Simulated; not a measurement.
# SnSe (Pnma): the gap up the ladder of methods, part 2 of 2

What gap does each level of theory give for SnSe (Pnma), and in what time?

Density functionals, hybrids and G0W0, plane waves, PAW. Known limits of the many-body steps: finite bands, screening cutoff and k mesh; no spin-orbit coupling in G0W0; large ε∞ on the G0W0 mesh.

So far. Step 8 (G0W0@HSE06, 2×4×4 mesh, 453 empty bands, screening to …): Over 9 of 18 irreducible mesh points the G0W0 gap is 1.227 eV, from k = (-0.500, 0.000, -0.500) to k = Γ. The HSE06 gap of this run on the mesh is 1.194 eV. The two states that bound the G0W0 gap lie that far apart at the start, so the correction of the gap is 1.227 − 1.194 = +0.033 eV.

In doubt: masses and optical values from hybrid runs of this build are listed as unsure (step 8), which bears on the screening that GW takes from such a start; the program warns that the response may not be converged on this k-mesh (in some of the runs), which bears on dielectric and field responses.

### 10. Gap and time by level

Each gap is the least one over the points named; times are wall times on shared hosts, not benchmarks. A G0W0 time includes the run's own self-consistent start. Runs with listed points see these and the mesh alone, so an edge that moves elsewhere is missed. Rows marked * are further runs, not shown as steps, whose inputs differ from the G0W0 step on the same start in the columns given; solver thresholds can differ too.

```csv
level,mesh,"files, cutoff","bands summed, screening",points,gap (eV),valence top,conduction bottom,least direct gap (eV),time
LDA,2×6×6,"soft_2 PAW, 420 eV",-,mesh and listed points,0.381,"(0.000, 0.000, 0.350)","(0.000, 0.333, 0.000)",0.609,9.7 s
PBE,2×6×6,"soft_2 PAW, 420 eV",-,mesh and path,0.453,"(0.000, 0.000, 0.350)","(0.000, 0.333, 0.000)",0.654,7.3 s
PBE+SOC,2×6×6,"soft_2 PAW, 420 eV",-,mesh and listed points,0.426,"(0.000, 0.000, 0.350)","(0.000, 0.333, 0.000)",0.638,13 s
HSE06,2×4×4,"soft_2 PAW, 420 eV",-,mesh and listed points,0.862,"(0.000, 0.000, 0.350)","(0.000, 0.333, 0.000)",1.044,45 s
PBE0,2×4×4,"soft_2 PAW, 420 eV",-,mesh and listed points,1.279,"(0.000, 0.000, 0.350)","(0.000, 0.333, 0.000)",1.445,67 s
G0W0@PBE*,2×4×4,"soft_2 PAW, 420 eV","220, 48 eV",12 of 18 irreducible mesh points,0.944,"(-0.500, 0.000, -0.500)",Γ,1.390,26 s
G0W0@PBE*,2×4×4,"soft_2 PAW, 420 eV","513, 96 eV",12 of 18 irreducible mesh points,1.072,"(-0.500, 0.000, -0.500)",Γ,1.482,41 s
G0W0@PBE,2×4×4,"soft_2 PAW, 420 eV","1035, 160 eV",12 of 18 irreducible mesh points,1.152,"(0.000, 0.000, -0.500)",Γ,1.543,1.7 min
G0W0@HSE06,2×4×4,"soft_2 PAW, 420 eV","513, 96 eV",9 of 18 irreducible mesh points,1.227,"(-0.500, 0.000, -0.500)",Γ,1.671,2 min
G0W0@LDA,2×4×4,"soft_2 PAW, 420 eV","513, 96 eV",12 of 18 irreducible mesh points,1.079,"(-0.500, 0.000, -0.500)",Γ,1.483,87 s
```

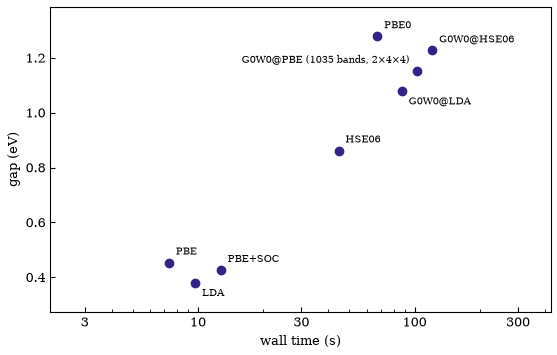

Gap against wall time for the runs shown as steps.

Computed less measured, in eV, for the reports listed at the start; nothing is added to the computed values:

```csv
row,computed (eV),1.07 eV (2024),0.86 eV (quoted 2017),0.89 eV (2024),0.8 eV (2018),0.923 eV (quoted 2016)
"LDA, gap",0.381,−0.689,−0.479,−0.509,−0.419,−0.542
"PBE, gap",0.453,−0.617,−0.407,−0.437,−0.347,−0.470
"PBE+SOC, gap",0.426,−0.644,−0.434,−0.464,−0.374,−0.497
"HSE06, gap",0.862,−0.208,+0.002,−0.028,+0.062,−0.061
"PBE0, gap",1.279,+0.209,+0.419,+0.389,+0.479,+0.356
"G0W0@PBE (1035 bands, 2×4×4), gap",1.152,+0.082,+0.292,+0.262,+0.352,+0.229
"G0W0@HSE06, gap",1.227,+0.157,+0.367,+0.337,+0.427,+0.304
"G0W0@LDA, gap",1.079,+0.009,+0.219,+0.189,+0.279,+0.156
"G0W0@PBE (1035 bands, 2×4×4), least direct gap",1.543,+0.473,+0.683,+0.653,+0.743,+0.620
"G0W0@HSE06, least direct gap",1.671,+0.601,+0.811,+0.781,+0.871,+0.748
"G0W0@LDA, least direct gap",1.483,+0.413,+0.623,+0.593,+0.683,+0.560
```

### 11. Outcome

```json
{"LDA, over mesh and listed points": "0.381 eV", "PBE, over mesh and path": "0.453 eV", "PBE+SOC, over mesh and listed points": "0.426 eV", "HSE06, over mesh and listed points": "0.862 eV", "PBE0, over mesh and listed points": "1.279 eV", "G0W0@PBE (1035 bands, 2×4×4), over 12 of 18 irreducible mesh points": "1.152 eV", "G0W0@HSE06, over 9 of 18 irreducible mesh points": "1.227 eV", "G0W0@LDA, over 12 of 18 irreducible mesh points": "1.079 eV", "known limits": "finite bands, screening cutoff and k mesh; no spin-orbit coupling in G0W0; large ε∞ on the G0W0 mesh"}
```

The rows run from 0.381 eV (LDA) to 1.279 eV (PBE0). They differ in mesh, bands and screening cutoff of G0W0 and the points over which the gap was sought as well as in level, so only pairs that share these are like for like. PBE against LDA: 0.453 − 0.381 = +0.072 eV, with the same mesh, files and cutoff, and both edges at the same k points. PBE+SOC against PBE: 0.426 − 0.453 = −0.027 eV, with the same mesh, set of files (read in its fully relativistic form for the spin-orbit run) and cutoff, and both edges at the same k points. The spin-orbit run sees mesh and listed points alone, so its gap is an upper bound: the coupling can move an edge off these points, and the change over the zone, its sign included where it is small, is not known. PBE0 against HSE06: 1.279 − 0.862 = +0.417 eV, with the same mesh, files and cutoff, and both edges at the same k points. G0W0@HSE06 against G0W0@PBE with 513 bands: 1.227 − 1.072 = +0.155 eV, with the same mesh, files and cutoffs, and both edges at the same k points. G0W0@LDA against G0W0@HSE06 with 513 bands: 1.079 − 1.227 = −0.148 eV, with the same mesh, files and cutoffs, and both edges at the same k points. G0W0@PBE (1035 bands, 2×4×4) moves the gap of its own start on the mesh by 1.152 − 0.850 = +0.302 eV, with other states at the edges (they lie 0.862 eV apart at the start). Over mesh and path, PBE puts the valence top at k = (0.000, 0.000, 0.350) and conduction bottom at k = (0.000, 0.333, 0.000), where no G0W0 correction was computed. The G0W0 gap over the whole zone is therefore not known from this run; at its settings it can only be equal to or under the 1.152 eV found, and no correction is carried over from another point. For the start itself the gap is 0.453 eV over mesh and path and 0.850 eV on the mesh of the G0W0 run, in runs that differ in mesh (2×6×6 and 2×4×4). G0W0@HSE06 moves the gap of its own start on the mesh by 1.227 − 1.194 = +0.033 eV, between the same two levels. Over mesh and listed points, HSE06 puts the valence top at k = (0.000, 0.000, 0.350) and conduction bottom at k = (0.000, 0.333, 0.000), where no G0W0 correction was computed. The G0W0 gap over the whole zone is therefore not known from this run; at its settings it can only be equal to or under the 1.227 eV found, and no correction is carried over from another point. For the start itself the gap is 0.862 eV over mesh and listed points and 1.194 eV on the mesh of the G0W0 run. G0W0@LDA moves the gap of its own start on the mesh by 1.079 − 0.841 = +0.238 eV, between the same two levels. Over mesh and listed points, LDA puts the valence top at k = (0.000, 0.000, 0.350) and conduction bottom at k = (0.000, 0.333, 0.000), where no G0W0 correction was computed. The G0W0 gap over the whole zone is therefore not known from this run; at its settings it can only be equal to or under the 1.079 eV found, and no correction is carried over from another point. For the start itself the gap is 0.381 eV over mesh and listed points and 0.841 eV on the mesh of the G0W0 run, in runs that differ in mesh (2×6×6 and 2×4×4). What spin-orbit coupling does to the G0W0 levels was not computed, so no sum with the G0W0 gap is formed. Against experiment, G0W0@PBE (1035 bands, 2×4×4) at 1.152 eV lies +0.082 eV from 1.07 eV (2024), +0.292 eV from 0.86 eV (quoted 2017), +0.262 eV from 0.89 eV (2024), +0.352 eV from 0.8 eV (2018) and +0.229 eV from 0.923 eV (quoted 2016). The reports themselves run from 0.8 eV to 1.07 eV. The differences hold parts that these runs do not separate: finite bands, cutoffs and mesh, points of the zone that were not corrected, the start of G0W0, spin-orbit coupling missing from it, static nuclei, no electron-hole attraction, and what each experiment reads as the gap. How much each gives is not known from the steps shown. For G0W0@PBE: from 220 bands and 48 eV to 1035 bands and 160 eV the gap moves by 1.152 − 0.944 = +0.208 eV (rung by rung 0.944, 1.072, 1.152 eV); bands and screening cutoff rise together, so their parts are not told apart. The states that bound the gap change along the series, so no limit is drawn and it is not known. The other G0W0 rows are shown at one basis each (513 bands), so their distance from the limit is not known here. The G0W0 runs are scalar-relativistic. The largest eigenvalue of the RPA ε∞ is large: 25 in G0W0@PBE (2×4×4, 1035 bands), 27 in G0W0@LDA (2×4×4, 513 bands), 25 in G0W0@PBE (2×4×4, 220 bands) and 25 in G0W0@PBE (2×4×4, 513 bands). A perturbation-theory run of this series on PBE, not shown as a step (2×6×6 (response on 1008 points) mesh, soft_2 PAW), gives 19.0, 20.7 and 23.6 (stated error 0.9). No pair of G0W0 runs that differ in the mesh alone is shown (2×4×4 is a supercell whose nearest images lie 17 Å apart), so the error from the mesh is not known here. G0W0@PBE runs of this series with other atomic data on the same mesh, not shown as steps, give 1.060 eV (hard PAW, 640 eV, 529 bands, screening to 96 eV; the table's row with the same empty bands and screening cutoff has 1.072 eV); where bands and cutoffs differ too, the part of the files is not isolated. Failed or unusable runs of this series, left out of the table: DDH-PBE0 (2×4×4 mesh, soft_2 PAW files) reached its time limit after 19 min.

Wall times in the study that this comes from, which may hold more runs than are used here (SnSe, 8 atoms), on shared hosts:

| run | level | k-mesh | cutoff | empty bands | screening cutoff | frequencies | hardware | wall time |
| --- | --- | --- | --- | --- | --- | --- | --- | --- |
| SCF and bands | PBE | 2×6×6 | 420 eV | – | – | – | 1 × NVIDIA H100 80GB HBM3 (shared by up to 6 runs) with 3 threads of AMD EPYC 7R13 (Zen 3) | 7.3 s |
| G0W0 | PBE | 2×4×4 | 420 eV | 975 | 160 eV | contour deformation | 1 × NVIDIA H100 80GB HBM3 (shared by up to 6 runs) with 3 threads of AMD EPYC 7R13 (Zen 3) | 1.7 min |
| SCF and bands | HSE06 | 2×4×4 | 420 eV | – | – | – | 1 × NVIDIA H100 80GB HBM3 (shared by up to 6 runs) with 3 threads of AMD EPYC 7R13 (Zen 3) | 45 s |
| SCF and bands | PBE, spin-orbit | 2×6×6 | 420 eV | – | – | – | 1 × NVIDIA H100 80GB HBM3 (shared by up to 6 runs) with 3 threads of AMD EPYC 7R13 (Zen 3) | 13 s |
| G0W0 | PBE | 2×4×4 | 420 eV | 160 | 48 eV | contour deformation | 1 × NVIDIA H100 80GB HBM3 (shared by up to 6 runs) with 3 threads of AMD EPYC 7R13 (Zen 3) | 26 s |
| G0W0 | PBE | 2×4×4 | 420 eV | 453 | 96 eV | contour deformation | 1 × NVIDIA H100 80GB HBM3 (shared by up to 6 runs) with 3 threads of AMD EPYC 7R13 (Zen 3) | 41 s |
| G0W0 | HSE06 | 2×4×4 | 420 eV | 453 | 96 eV | contour deformation | 1 × NVIDIA H100 80GB HBM3 (shared by up to 6 runs) with 3 threads of AMD EPYC 7R13 (Zen 3) | 2 min |
| dielectric response | PBE | 2×6×6 | 420 eV | – | – | – | 1 × NVIDIA H100 80GB HBM3 (shared by up to 6 runs) with 3 threads of AMD EPYC 7R13 (Zen 3) | 1.7 min |
| G0W0 | PBE | 2×4×4 | 640 eV | 453 | 96 eV | contour deformation | 1 × NVIDIA H100 80GB HBM3 (shared by up to 6 runs) with 3 threads of AMD EPYC 7R13 (Zen 3) | 2.1 min |
| SCF and bands | PBE0 | 2×4×4 | 420 eV | – | – | – | 1 × NVIDIA H100 80GB HBM3 (shared by up to 6 runs) with 3 threads of AMD EPYC 7R13 (Zen 3) | 67 s |
| SCF and bands | LDA | 2×6×6 | 420 eV | – | – | – | 1 × NVIDIA H100 80GB HBM3 (shared by up to 6 runs) with 3 threads of AMD EPYC 7R13 (Zen 3) | 9.7 s |
| G0W0 | LDA | 2×4×4 | 420 eV | 453 | 96 eV | contour deformation | 1 × NVIDIA H100 80GB HBM3 (shared by up to 6 runs) with 3 threads of AMD EPYC 7R13 (Zen 3) | 87 s |
| SCF and bands (stopped at its time limit) | dielectric-dependent PBE0 | 2×4×4 | – | – | – | – | 3 threads of AMD EPYC 7R13 (Zen 3) | 19 min |

[Paths, hosts, dates, memory and timing lines, banners, echoed tables and standing remarks are left out of the program output.]

[Logs are printed without paths, hosts, clocks, repeated set-up lines and the standing remarks that a program may print on its own settings, such as how far it seeks lower states.]

[Runs of the session that timed out or met a known fault of the program may be left out.]

[Cells called generated may have been cut or substituted from an entry of the Crystallography Open Database or the Materials Project.]

[Hosts, paths, dates, database ids (printed as entryN), source tags and the programs' standing remarks are cut or masked in the printed files.]

[Where an RPA ε∞ is given, it is that of the G0W0 mesh and is not shown converged in it. Names of k-points follow the symmetry that the program found, which can be lower than the space group named. Band edges on a path are those of the sampled points; other points can move an edge, and change direct to indirect where valleys lie close.]

[Hybrid gaps are those of their k-mesh and are not shown converged in it.]
